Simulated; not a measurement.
# Polarisability and absorbance of two-dimensional HfSeS (model structure), part 2 of 2

Aim: how much light one layer of HfSeS (model structure) absorbs, and at which energies. The cell was made here by substitution or stacking, whether or not such a phase is known.

DFT, PBE, plane-wave PAW, default files, scalar-relativistic, independent-particle optical response without local fields.

So far: Starting point; Relaxation.

## 3. Ground state and bands

First the ground state: is it a metal or has it a gap?

This step: DFT, PBE, plane-wave PAW, default files, scalar-relativistic, ground state.

Contents of input.yaml:

```yaml
crystal:
  lattice:
    - [3.7112297836, 2.9e-09, 0.0]
    - [-5.5668446779, 3.2140192676, 0.0]
    - [0.0, 0.0, 29.7945759563]
  atoms:
    - { symbol: Hf, position: [0.0, 0.0, 0.3148443098] }
    - { symbol: Se, position: [0.0, 0.6666666667, 0.3694720829] }
    - { symbol: S, position: [0.0, 0.3333333333, 0.2681703867] }
  periodic: [true, true, false]
kpoints:
  mp_grid: { grid: [14, 14, 1] }
  band_path:
    path:
      - [0.0, 0.0, 0.0]
      - [0.5, -0.5, 0.0]
      - [0.33333333, 0.0, 0.0]
      - [0.0, 0.0, 0.0]
    npoints: 20
scf:
  occupations: { method: fermi_dirac, width: 0.05 }
  n_extra_bands: 7
hamiltonian:
  xc: pbe
  pseudopotentials: { kind: paw }
output:
  forces: true
  stress: true
  populations: true
  write_bands: true
  write_density: true
  write_potential: true
  elf: true
  volumetric_format: npy
```

On the command line:

```sh
dft run input.yaml --threads 4 --pin off --max-ram 8192MiB --backend cpu --events-out ev --progress --plain --runs-dir out
```

Numbers of over 12 decimals in the logs are rounded to 6 here.

Output:

```text
[...]
Crystal: 3 atoms, lattice volume = 355.389 Å³
Basis set: ecut = 420 eV, 6987 PW (Γ), exchange–correlation on 50×90×400 points (8 copies of the dense FFT grid, shifted against one another)
Bands: 31, of which v1, the nominal top of the filled ones, is band 24 counted from 1 (23 counted from 0)
Symmetry: 6 space group operations
[...]
k-points: 24 of 196 (time reversal used)
[...]
SCF iter   1: F=—  HF=-22096.869749 eV  |F-HF|=—  |Δ(HF+E_count)|=         —  Δρ=9.89e-4  dr2=2.66e-2  ethr=1.77e-3  ⟨swp⟩=12.0  Hψ=4728  notcnv=0  defer=9
[...]
SCF iter   8: F=-22096.870374 eV  HF=-22096.870374 eV  |F-HF|=1.86e-8  |Δ(HF+E_count)|=   7.58e-8  Δρ=2.69e-6  dr2=3.46e-8  ethr=2.08e-10  ⟨swp⟩=27.0  Hψ=8293  notcnv=0
SCF 1 converged in 8 iterations: F = -22096.870374 eV  dr2 = 3.46e-8
[...]
NSCF: frozen V_eff on 61 k-points
WARN: The input density's exchange-correlation potential varies sharply where the density is thin. Do not read a vacuum level from v_tot or v_xc, or from such a field of the output density. On a cell that repeats whose density bears no net charge and no dipole along the vacuum's axis use v_es (v_loc + v_h of the components); under efield.dipole_correction with no amplitude use v_es + v_field, which holds any external [...]
SCF converged after 8 iterations
Free energy (F): -22096.870374 eV
[...]
Internal energy: -22096.870365 eV  (E = F + TS)
E sigma→0 (E₀):  -22096.870370 eV
Entropy (-TS):   -0.000009 eV (-0.003 meV/atom)
Fermi energy:    -5.411083 eV
[...]
--- Forces (eV/Å), atoms counted from 1 ---
  atom   1  Hf     0.00000000     0.00000000     0.00022967
  atom   2  Se    -0.00000000    -0.00000000    -0.00008822
  atom   3  S      0.00000000     0.00000000    -0.00015661
  max |Σ_I F_I| component: 1.52e-5 eV/Å
--- 2D stress c σ (N/m, compression-positive) ---
       -0.002854      -0.000000      -0.000000
       -0.000000      -0.002854      -0.000000
        0.000000       0.000000       0.000000
  P = ½ c Tr σ = -0.0029 N/m
--- Band table (eV; the first three rows and the last of 24) ---
  k-point 0: bands = [... 20 lower, -8.6393, -6.9729, -5.8011, -5.8011, -4.1749, -4.1749, -3.5573, -1.2485, ... 3 higher]
  k-point 1: bands = [... 20 lower, -8.6146, -6.8571, -6.2314, -5.9696, -4.1409, -3.9750, -3.4092, -1.1085, ... 3 higher]
  k-point 2: bands = [... 20 lower, -8.5518, -7.1409, -6.6055, -6.3010, -4.2490, -3.5600, -3.1007, -1.4478, ... 3 higher]
  k-point 23: bands = [... 20 lower, -9.2023, -8.0361, -7.9746, -7.7236, -3.5344, -2.8806, -2.5578, -0.7522, ... 3 higher]
  the weakly bound empty levels are not read free of the cell's end (no_gap_told)
--- Löwdin populations: 3 sites ---
  site symbol       q [e]
     0     Hf     25.2430
     1     Se     16.2775
     2      S      6.3323
  spilling = 0.003066 (of n_electrons = 48.000000)
```

Wall time 11 s (4 threads of AMD EPYC 7R13 (Zen 3), shared host); peak memory 1 GiB; 42 s of CPU time.

Read-outs, printed or worked out from the files:

```
free energy                  : -22096.8704 eV
Fermi energy                 : -5.411 eV
gap by band count            : 0.8380 eV
electrons                    : 48
symmetry operations          : 6
gap on the path              : 0.8380 eV
least direct gap on the path : 1.626 eV
```

There is a gap, 0.84 eV on the path, so no carriers' term is needed.

The electronic bands at the labelled points (eV, zero at the Fermi level; v1 is the highest filled band, c1 the lowest empty one):

```tsv
point	v4	v3	v2	v1	c1	c2	c3	c4
Γ	-3.23	-1.56	-0.39	-0.39	1.24	1.24	1.85	4.16
M	-3.09	-2.96	-1.96	-1.51	0.45	3.11	3.16	5.10
K	-3.87	-2.60	-2.50	-2.41	1.94	2.52	2.80	4.78
Γ	-3.23	-1.56	-0.39	-0.39	1.24	1.24	1.85	4.16
```

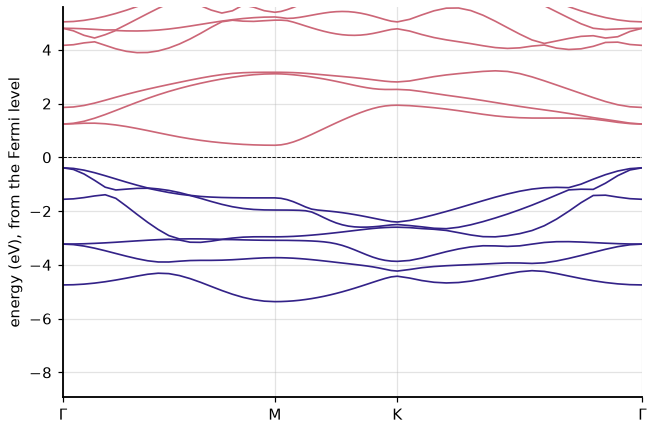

Electronic bands along the path; lines of filled and empty bands in two colours.

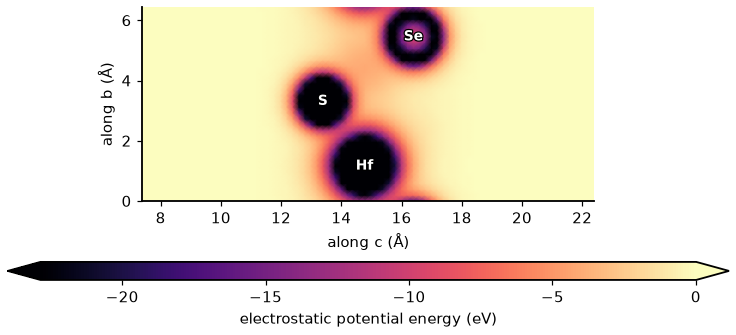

Electrostatic potential energy in the cb plane at fractional x = 0.000, with atoms of Hf and Se and S within 0.2 Å of it. With pseudopotentials it is smooth inside the atoms' cores, unlike the true potential. The map starts off the cell's origin, so that atoms lie inside it. The far vacuum is left out of the map.

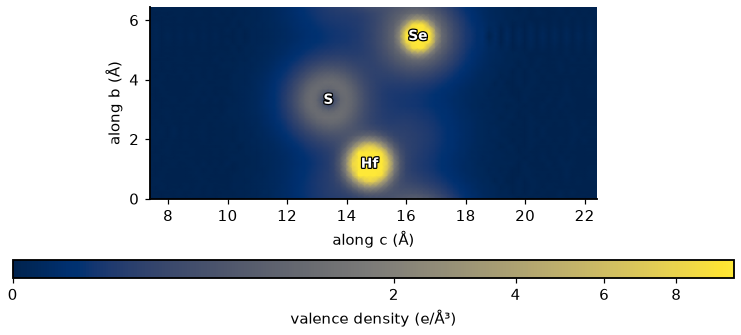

Valence density in the cb plane at fractional x = 0.000, with atoms of Hf and Se and S within 0.2 Å of it. It is the smooth field of the valence electrons, not physical close to the nuclei. The map starts off the cell's origin, so that atoms lie inside it. The colour scale is stretched toward low values. The far vacuum is left out of the map.

## 4. Spectrum

The spectrum is a sum over vertical transitions between filled and empty bands at the fixed density, so many empty bands are needed.

This step: DFT, PBE, plane-wave PAW, default files, scalar-relativistic, independent-particle optical response without local fields.

input.yaml, the sections that differ from step 3:

```yaml
kpoints:
  mp_grid: { grid: [14, 14, 1] }
scf:
  occupations: { method: fixed }
output:
  optics:
    e_range: [0, 20]
    de: 0.05
    sigma: 0.1
    nscf_kmesh: { grid: [27, 27, 1] }
    bands: { spectra_wanted_up_to: 20 }
# crystal, hamiltonian: as in step 3
```

Output:

```text
[...]
Crystal: 3 atoms, lattice volume = 355.389 Å³
Basis set: ecut = 420 eV, 6987 PW (Γ)
Bands: 29, of which v1, the nominal top of the filled ones, is band 24 counted from 1 (23 counted from 0)
Symmetry: 6 space group operations
[...]
k-points: 24 of 196 (time reversal used)
[...]
SCF iter   1: F=—  HF=-22096.869557 eV  |F-HF|=—  |Δ(HF+E_count)|=         —  Δρ=9.57e-4  dr2=2.49e-2  ethr=1.77e-3  ⟨swp⟩=6.6  Hψ=3124  notcnv=0  defer=67
[...]
SCF iter  11: F=-22096.870417 eV  HF=-22096.870417 eV  |F-HF|=7.28e-12  |Δ(HF+E_count)|=  1.46e-10  Δρ=3.98e-8  dr2=6.03e-12  ethr=1.00e-12  ⟨swp⟩=18.2  Hψ=3908  notcnv=0
SCF 1 converged in 11 iterations: F = -22096.870417 eV  dr2 = 6.03e-12
[...]
output.optics: what the bands over the 123 summed would add to eps1, eps2 and the energy-loss function is held between a lower and an upper bound (4 Lanczos steps). eps1, eps2 and their loss function (loss_summed_bands) are given on every row as the summed bands alone make them. Along an axis, on a row where the two bounds hold the loss function to about 1 % of the greater of itself and 0.5 % of |1/eps|, its cell (loss_completed) is given, with the completed eps1 and eps2 that it is formed of (a cell that is left empty reads nan in the table and null in the record). The two bounds hold it so along every axis on all 401 rows up to 20.000 eV. [rest of the remark cut]
SCF converged after 11 iterations
Free energy (F): -22096.870417 eV
[...]
Internal energy: -22096.870417 eV  (E = F + TS)
E sigma→0 (E₀):  -22096.870417 eV
Fermi energy:    -5.801105 eV
[...]
--- Band table (eV; the first three rows and the last of 24) ---
  k-point 0: bands = [... 20 lower, -8.6393, -6.9730, -5.8011, -5.8011, -4.1748, -4.1748, -3.5573, -1.2473, ... 1 higher]
  k-point 1: bands = [... 20 lower, -8.6146, -6.8572, -6.2314, -5.9696, -4.1409, -3.9750, -3.4091, -1.1079, ... 1 higher]
  k-point 2: bands = [... 20 lower, -8.5518, -7.1409, -6.6056, -6.3010, -4.2490, -3.5600, -3.1007, -1.4476, ... 1 higher]
  k-point 23: bands = [... 20 lower, -9.2023, -8.0361, -7.9746, -7.7236, -3.5344, -2.8806, -2.5578, -0.7522, ... 1 higher]
```

It took 2.8 min on 4 threads; peak memory 3 GiB.

Read-outs, printed or worked out from the files:

* static polarisability along x: 5.692 Å
* onset (0.5 % absorbance, or the direct gap if higher): 1.626 eV
* strongest absorbance peak: 2.132 eV
* peak absorbance: 21.48 %
* least direct gap on the mesh: 1.626 eV
* bands summed: 123
* spectra valid up to: 26.92 eV
* program's estimate of the k-sum error in Im epsilon: 0.05 %
* electrons in the f-sum: 23.35

The absorbance of the free sheet, E ∥ x or y has structure finer than the step of the table below, so its rows give means over 1 eV, whole bins alone (the curve runs from 0 to 20 eV). Peaks (eV: height): 2.1: 21.3, 5.1: 17.0, 6.2: 17.9, 6.6: 15.7, 12.1: 8.57.

The absorbance of the free sheet, E ∥ x or y by photon energy; means over each step:

```tsv
photon energy (eV)	absorbance of the free sheet, E ∥ x or y (%)
1	0.00424
2	10.3
3	4.33
4	4.91
5	11.5
6	14.5
7	12.6
8	10.3
9	9.72
10	8.50
11	6.34
12	7.72
13	7.11
14	5.76
15	4.81
16	3.89
17	2.77
18	2.11
19	1.60
```

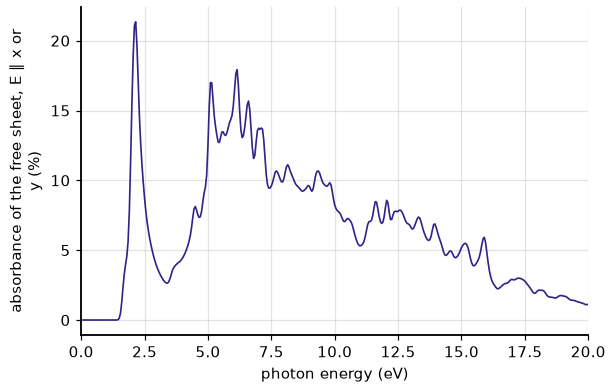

Absorbance of the free sheet, E ∥ x or y, plotted against photon energy.

The Im polarisability per area, E ∥ x or y has structure finer than the step of the table below, so its rows give means over 2 eV, whole bins alone (the curve runs from 0 to 20 eV). Peaks (eV: height): 2.1: 20.4, 5.1: 6.39.

The Im polarisability per area, E ∥ x or y by photon energy; means over each step:

```tsv
photon energy (eV)	Im polarisability per area, E ∥ x or y (Å)
2	5.45
4	2.16
6	4.46
8	2.33
10	1.46
12	1.03
14	0.698
16	0.397
18	0.198
```

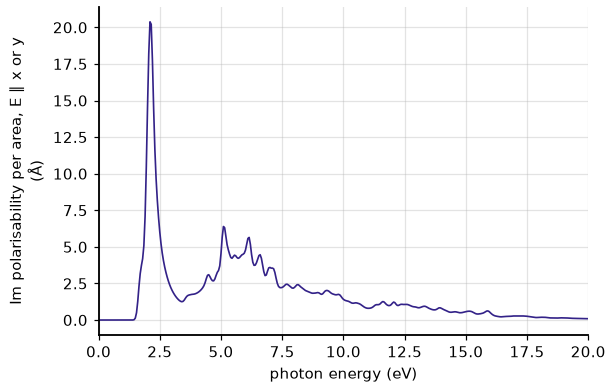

Im polarisability per area, E ∥ x or y against photon energy.

Table of Re polarisability per area, E ∥ x or y by photon energy:

```tsv
photon energy (eV)	Re polarisability per area, E ∥ x or y (Å)
0	5.69
2	15.2
4	2.40
6	0.989
8	-0.805
10	-1.33
12	-0.636
14	-0.934
16	-0.948
18	-0.561
20	-0.404
```

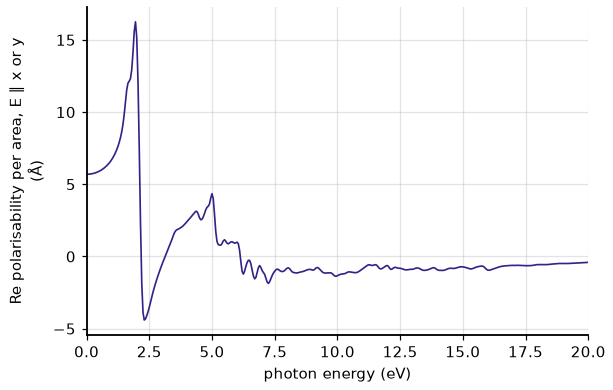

Re polarisability per area, E ∥ x or y, plotted against photon energy.

## 5. Static response with local fields

Perturbation theory gives the static response with local fields and the functional's kernel, and it needs no empty bands.

This step: DFT, PBE, plane-wave PAW, default files, scalar-relativistic, static field response by perturbation theory with local fields.

Changes to input.yaml since step 4:

```diff
@@ -17,8 +17,2 @@
   pseudopotentials: { kind: paw }
-output:
-  optics:
-    e_range: [0, 20]
-    de: 0.05
-    sigma: 0.1
-    nscf_kmesh: { grid: [27, 27, 1] }
-    bands: { spectra_wanted_up_to: 20 }
+dielectric: {}
```

Output:

```text
[...]
Crystal: 3 atoms, lattice volume = 355.389 Å³
Basis set: ecut = 420 eV, 6987 PW (Γ), exchange–correlation on 50×150×400 points (8 copies of the dense FFT grid, shifted against one another)
Bands: 29, of which v1, the nominal top of the filled ones, is band 24 counted from 1 (23 counted from 0)
Symmetry: 6 space group operations
k-points: 57 of 196 (irreducible under 2 space group operations, time reversal used)
[...]
SCF iter   1: F=—  HF=-22096.869418 eV  |F-HF|=—  |Δ(HF+E_count)|=         —  Δρ=9.57e-4  dr2=2.47e-2  ethr=1.77e-3  ⟨swp⟩=6.8  Hψ=7434  notcnv=0  defer=160
[...]
SCF iter  10: F=-22096.870373 eV  HF=-22096.870373 eV  |F-HF|=1.24e-9  |Δ(HF+E_count)|=   1.02e-8  Δρ=1.58e-7  dr2=5.93e-11  ethr=1.00e-12  ⟨swp⟩=16.9  Hψ=10533  notcnv=0
SCF 1 converged in 10 iterations: F = -22096.870373 eV  dr2 = 5.93e-11
[...]
DFPT response loops at Γ: preconditioner auto → none (the input reference at scf.mixing.eps_inf says where Resta's filter doesn't serve); β = 0.50; Broyden in place of MSR1
── the response to a field inside a basis, on 14×14×1 k-points: an SCF that follows is theirs, and a resumed run solves both again ──
Bands: 25, of which v1, the nominal top of the filled ones, is band 24 counted from 1 (23 counted from 0)
k-points: 56 of 196 (irreducible under 2 space group operations, time reversal used)
[...]
Eigensolver: Dense (56 Hₖ)
SCF iter   1: F=—  HF=-22096.861082 eV  |F-HF|=—  |Δ(HF+E_count)|=         —  Δρ=7.38e-5  dr2=3.78e-6  ethr=1.00e-1
[...]
SCF iter   5: F=-22096.861084 eV  HF=-22096.861084 eV  |F-HF|=1.78e-8  |Δ(HF+E_count)|=   9.42e-9  Δρ=1.25e-6  dr2=2.33e-8  ethr=3.79e-10
SCF 1 converged in 5 iterations: F = -22096.861084 eV  dr2 = 2.33e-8
[...]
SCF converged after 10 iterations
Free energy (F): -22096.870373 eV
[...]
Internal energy: -22096.870373 eV  (E = F + TS)
E sigma→0 (E₀):  -22096.870373 eV
Fermi energy:    -5.801200 eV
[...]
--- Band table (eV; the first three rows and the last of 57) ---
  k-point 0: bands = [... 20 lower, -8.6394, -6.9731, -5.8012, -5.8012, -4.1749, -4.1749, -3.5574, -1.2487, ... 1 higher]
  k-point 1: bands = [... 20 lower, -8.6147, -6.8573, -6.2315, -5.9697, -4.1410, -3.9750, -3.4093, -1.1087, ... 1 higher]
  k-point 2: bands = [... 20 lower, -8.5519, -7.1410, -6.6057, -6.3011, -4.2491, -3.5601, -3.1008, -1.4479, ... 1 higher]
  k-point 56: bands = [... 20 lower, -8.7776, -8.2196, -7.9825, -7.2984, -3.7876, -3.0663, -2.2974, -1.0839, ... 1 higher]
--- Dielectric response (ions clamped): 3 representative field directions + reference, inside a basis on a mesh of 196 k-points (Σ response iterations 18) ---
  ε∞ (high-frequency dielectric tensor):
        3.260801    -0.000000     0.000000
       -0.000000     3.260801     0.000000
        0.000000     0.000000     1.165639
  α∞ (the layer's polarisability for a field applied outside it; Å, Gaussian; ε∞ is over the cell's 29.795 Å):
        5.360306    -0.000000     0.000000
       -0.000000     5.360306     0.000000
        0.000000     0.000000     0.392726
  Born effective charges Z* (e; rows j = field, columns β = displacement):
    site 0:
         6.94803   -0.00000    0.00000
        -0.00000    6.94803    0.00000
         0.00000   -0.00000    0.35774
    site 1:
        -3.34643    0.00000   -0.00000
         0.00000   -3.34643   -0.00000
        -0.00000    0.00000   -0.14625
    site 2:
        -3.60160    0.00000   -0.00000
         0.00000   -3.60160   -0.00000
        -0.00000    0.00000   -0.21149
  Z* charge neutrality: 3.699e-3 e pre-enforcement
  solved inside a basis spanned on kpoints, on 14×14×1 k-points, its susceptibility summed on 18×14×1: ε∞ is read to err by 1.0e-2, Z* by 4.6e-2 e (field_mesh: kpoints solves on kpoints); Z* is corrected for what the basis lacks
```

It took 1.7 min on 4 threads; peak memory 3 GiB; 6.6 min of CPU time.

This step gave:

```
static polarisability along x : 5.360 Å
```

Polarisability per area with local fields (Å):

```
5.36 0.00 0.00
0.00 5.36 0.00
0.00 0.00 0.39
```

Diagonal elements. Born, by row:

```tsv
atom	Z*xx (e)	Z*yy (e)	Z*zz (e)
Hf1	6.948	6.948	0.358
Se2	-3.346	-3.346	-0.146
S3	-3.602	-3.602	-0.211
```

The principal values of the polarisability per area with local fields are 0.39, 5.36 and 5.36 Å.

## 6. Outcome

```
gap on the path                                                   : 0.838 eV
least direct gap on the path                                      : 1.63 eV
static polarisability along x                                     : 5.69 Å
onset (0.5 % absorbance, or the direct gap if higher)             : 1.63 eV
strongest absorbance peak                                         : 2.13 eV
peak absorbance                                                   : 21.5 %
static polarisability along x (static response with local fields) : 5.36 Å
```

In words: At this level (PBE, independent particles) the HfSeS sheet has a static in-plane polarisability of 5.69 Å (5.36 Å with local fields) and absorbs 17.0 % of green light at normal incidence. The gap is indirect (0.84 eV), so absorption without phonons can begin only at the direct gap of 1.63 eV. Lines 0.1 eV wide carry a tail of absorption under the direct gap, past the threshold already at 1.55 eV. In the base run the highest peak of the absorbance is 21.5 % of normally incident light, at 2.13 eV (E ∥ x, up to 20 eV). With local fields and the functional's kernel the static response is 5.36 against 5.69 for independent particles (-6 %). In the base spectrum excitons and phonon-assisted transitions are missing, and so are local fields; PBE gaps are as a rule too small, which pulls the onset down and the polarisability up. In the base run ε includes the program's bounded estimate of what the bands above those summed add. Spin-orbit coupling is left out although heavy atoms are present. In the base run the cell is 29.8 Å high, and the in-plane polarisability is (ε − 1) times that height over 4π; a run in another cell uses its own height. Besides steps told in other documents, this task had 2 steps that ran out of time; those not told in a step above aren't shown.

[Logs are printed without paths, hosts, clocks, repeated set-up lines and the standing remarks that a program may print on its own settings, such as how far it seeks lower states.]

[Hosts, paths, dates, database ids (printed as entryN), source tags and the programs' standing remarks are cut or masked in the printed files.]
